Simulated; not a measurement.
**AlH5O2Si: reading failed and doubtful runs**

Aim: try 3 inputs for AlH5O2Si as typed, read how each ends, and find what has to change.

The runs use an electronic-structure code, Gaussian basis; the settings change from run to run.

**1. The molecule**

The structure was relaxed beforehand with PBE0-D4 in a triple-zeta def2 set.

SMILES `O[SiH2][O][AlH2]`, 9 atoms, charge 0, spin multiplicity 1.

Atoms are counted from 1 here; the program's logs count them from 0.

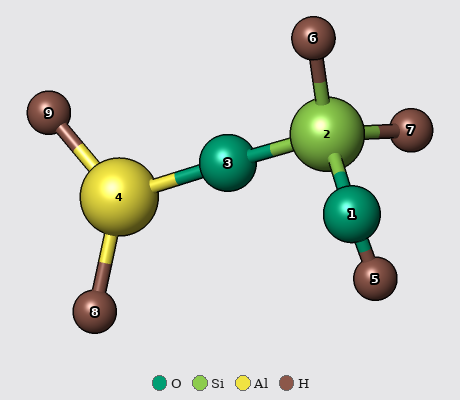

The geometry (oxygen teal, silicon green, aluminium yellow, hydrogen brown); atoms are numbered from 1 in the order of the file.

**2. Try 1**

The input, in.yaml:

```yaml
crystal:
  periodic: [false, false, false]
  atoms:
    - {symbol: O, position_ang: [-0.795067, 1.829420, -0.898217]}
    - {symbol: Si, position_ang: [0.173035, 1.196684, 0.266909]}
    - {symbol: O, position_ang: [0.250787, -0.418868, 0.197712]}
    - {symbol: Al, position_ang: [0.325719, -2.080506, -0.060638]}
    - {symbol: H, position_ang: [-1.740838, 1.705756, -0.810913]}
    - {symbol: H, position_ang: [1.506055, 1.782810, 0.005036]}
    - {symbol: H, position_ang: [-0.337306, 1.564905, 1.614248]}
    - {symbol: H, position_ang: [-0.959489, -2.795723, -0.636782]}
    - {symbol: H, position_ang: [1.665604, -2.830577, 0.305447]}
basis:
  gaussian: {orbitals: STO-3G}
total_charge: -2
magnetization: {spin_polarized: true, initial_magnetization: 0}
hamiltonian: {xc: {name: HSE06}, dispersion: d3bjatm}
output: {forces: true}
```

The run is started by

```sh
$ dft run in.yaml --threads 2 --pin off --events-out ev --progress --plain --max-ram 4352MiB
```

Log, shortened:

```text
Functional definition: HSE06
  name "HSE06"
  cite "Heyd, Scuseria & Ernzerhof, J. Chem. Phys. 118, 8207 (2003) doi:10.1063/1.1564060"
  cite "Krukau, Vydrov, Izmaylov & Scuseria, J. Chem. Phys. 125, 224106 (2006) doi:10.1063/1.2404663"
  cite "Heyd & Scuseria, J. Chem. Phys. 120, 7274 (2004) doi:10.1063/1.1668634"
  cite "Ernzerhof & Perdew, J. Chem. Phys. 109, 3313 (1998) doi:10.1063/1.476928"
  cite "Perdew, Burke & Ernzerhof, Phys. Rev. Lett. 77, 3865 (1996) doi:10.1103/PhysRevLett.77.3865"
  parent pbe
[...]
  # The whole range is PBE's own exchange, as in plane waves. The composition of these papers is wPBEh.
[...]
402 factors; integrals over basis functions are off by at most 3.0e-5 eV
70 factors; integrals over basis functions are off by at most 2.2e-7 eV
[...]
mean field -18388.96413161 eV, -675.7819673490 hartree, gradient 1.4e-5 eV, S^2 0.938966; 8 other end points of the search recorded, 0 dependent functions left out
[...]
reference -18388.96415437 eV, -675.7819681855 hartree; 25, 25 occupied and 8, 8 virtual orbitals, 402 factors
Total energy: -18389.07659522 eV, -675.7861003106 hartree
Atom 0 at    -0.795067     1.829420    -0.898217 Å, force     2.981093     3.956135    -4.693723 eV/Å
Atom 1 at     0.173035     1.196684     0.266909 Å, force     0.429698    -3.735776     0.126395 eV/Å
Atom 2 at     0.250787    -0.418868     0.197712 Å, force     0.058480     0.880708     1.422814 eV/Å
Atom 3 at     0.325719    -2.080506    -0.060638 Å, force     0.204154    -2.209132    -0.722238 eV/Å
Atom 4 at    -1.740838     1.705756    -0.810913 Å, force    -7.332136    -0.843563     0.485532 eV/Å
Atom 5 at     1.506055     1.782810     0.005036 Å, force     3.754117     1.872803     0.679869 eV/Å
Atom 6 at    -0.337306     1.564905     1.614248 Å, force    -0.138831     0.867304     2.523018 eV/Å
Atom 7 at    -0.959489    -2.795723    -0.636782 Å, force     0.206730    -0.372941     0.192279 eV/Å
Atom 8 at     1.665604    -2.830577     0.305447 Å, force    -0.163306    -0.415539    -0.013946 eV/Å
Dipole moment:    -0.287529     1.034336     0.068923 e Å
```

Run time: 4.8 s. Hardware: 2 threads of Arm Neoverse V1, shared host.

What is wrong: It ended without an error, which proves nothing about the input. The charge is far from anything that the molecule holds. It asks for charge -2; the species has 0. Its energy belongs to another ion. Fix: type the charge that the molecule really has.

**3. Try 2**

The input, in.yaml:

```yaml
crystal:
  periodic: [false, false, false]
  atoms:
    - {symbol: O, position_ang: [-1.861045, 3.972539, -1.951088]}
    - {symbol: Si, position_ang: [0.019239, 2.692398, 0.749775]}
    - {symbol: O, position_ang: [0.473396, -1.045652, 0.453446]}
    - {symbol: Al, position_ang: [0.885869, -4.815302, -0.175992]}
    - {symbol: H, position_ang: [-3.743487, 3.938196, -1.737684]}
    - {symbol: H, position_ang: [3.333800, 3.759456, -0.184474]}
    - {symbol: H, position_ang: [-0.486666, 3.384526, 3.653935]}
    - {symbol: H, position_ang: [-1.975196, -5.998466, -1.320687]}
    - {symbol: H, position_ang: [3.567346, -6.317836, 0.384892]}
basis:
  gaussian: {orbitals: def2-mTZVP}
magnetization: {spin_polarized: true, initial_magnetization: 0}
hamiltonian: {xc: {name: PBE0}}
output: {forces: true}
```

Launched as before.

Log, shortened:

```text
Functional definition: PBE0
  name "PBE0"
  cite "Adamo & Barone, J. Chem. Phys. 110, 6158 (1999) doi:10.1063/1.478522"
  cite "Perdew, Burke & Ernzerhof, Phys. Rev. Lett. 77, 3865 (1996) doi:10.1103/PhysRevLett.77.3865"
  parent pbe
[...]
978 factors; integrals over basis functions are off by at most 3.7e-4 eV
[...]
mean field -18615.61237347 eV, -684.1111366096 hartree, gradient 2.5e-8 eV, S^2 4.592090; 11 other end points of the search recorded, 0 dependent functions left out
[...]
reference -18615.61244017 eV, -684.1111390609 hartree; 24, 24 occupied and 83, 83 virtual orbitals, 978 factors
Total energy: -18615.61244017 eV, -684.1111390609 hartree
Atom 0 at    -1.861045     3.972539    -1.951088 Å, force    -1.532417    -0.183179     0.485330 eV/Å
Atom 1 at     0.019239     2.692398     0.749775 Å, force    -0.198020     0.209675     0.193550 eV/Å
Atom 2 at     0.473396    -1.045652     0.453446 Å, force     0.022441    -0.317051    -0.058007 eV/Å
Atom 3 at     0.885869    -4.815302    -0.175992 Å, force     0.528076     0.175377     0.205149 eV/Å
Atom 4 at    -3.743487     3.938196    -1.737684 Å, force     1.754695     0.024835    -0.174417 eV/Å
Atom 5 at     3.333800     3.759456    -0.184474 Å, force    -0.099007    -0.039326     0.028785 eV/Å
Atom 6 at    -0.486666     3.384526     3.653935 Å, force     0.086914    -0.153954    -0.556065 eV/Å
Atom 7 at    -1.975196    -5.998466    -1.320687 Å, force     0.031154     0.000491     0.009940 eV/Å
Atom 8 at     3.567346    -6.317836     0.384892 Å, force    -0.593835     0.283132    -0.134266 eV/Å
Dipole moment:    -0.250203    -1.139284    -0.167506 e Å
```

Run time: 89 s. Hardware: 2 threads of Arm Neoverse V1, shared host.

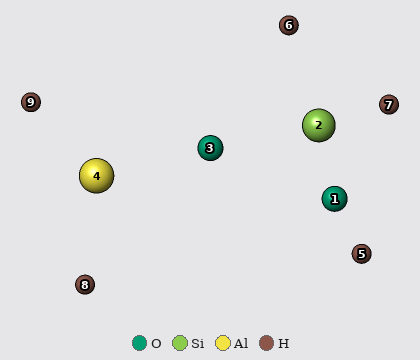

The geometry of this input.

What is wrong: It ended without an error, which proves nothing about the input. The geometry is stretched to more than twice its size. The shortest distance is 1.89 Å (O1–H5), against 0.96 Å in the relaxed molecule. Its coordinates are also moved off the relaxed structure. Its energy is no property of the relaxed molecule. To mend it, use the relaxed coordinates.

**4. Try 3**

The input, in.yaml:

```yaml
crystal:
  periodic: [false, false, false]
  atoms:
    - {symbol: O, position_ang: [-0.795067, 1.829420, -0.898217]}
    - {symbol: Si, position_ang: [0.173035, 1.196684, 0.266909]}
    - {symbol: O, position_ang: [0.250787, -0.418868, 0.197712]}
    - {symbol: Al, position_ang: [0.325719, -2.080506, -0.060638]}
    - {symbol: H, position_ang: [-1.740838, 1.705756, -0.810913]}
    - {symbol: H, position_ang: [1.506055, 1.782810, 0.005036]}
    - {symbol: H, position_ang: [-0.337306, 1.564905, 1.614248]}
    - {symbol: H, position_ang: [-0.959489, -2.795723, -0.636782]}
    - {symbol: H, position_ang: [1.665604, -2.830577, 0.305447]}
basis:
  gaussian: {orbitals: def2-mTZVP}
hamiltonian: {xc: {name: wB97M-V}, dispersion: d4}
accuracy: high
```

Launched as before.

Log:

```text
Error: invalid value for `hamiltonian.dispersion`: no damping is tabulated for this functional; type it, or the functional that lends it
```

Wall time 0.05 s (2 threads of Arm Neoverse V1, shared host).

Diagnosis: The program refused the input. The dispersion term doesn't go with the functional. Cure: leave the dispersion key out, since this functional holds its own nonlocal correlation.

**5. How the tries ended**

| try | level | ended | cause | time |
| --- | --- | --- | --- | --- |
| 1 | HSE06/STO-3G | converged | the charge is far from anything that the molecule holds | 4.8 s |
| 2 | PBE0/def2-mTZVP | converged | the geometry is stretched to more than twice its size | 89 s |
| 3 | wB97M-V/def2-mTZVP | refused | the dispersion term doesn't go with the functional | 0.05 s |

2 converged, 1 refused. A refusal costs next to no computing time. The dangerous case is the input that converges on a wrong geometry, charge, spin, basis or grid: often only a look at the input shows it.
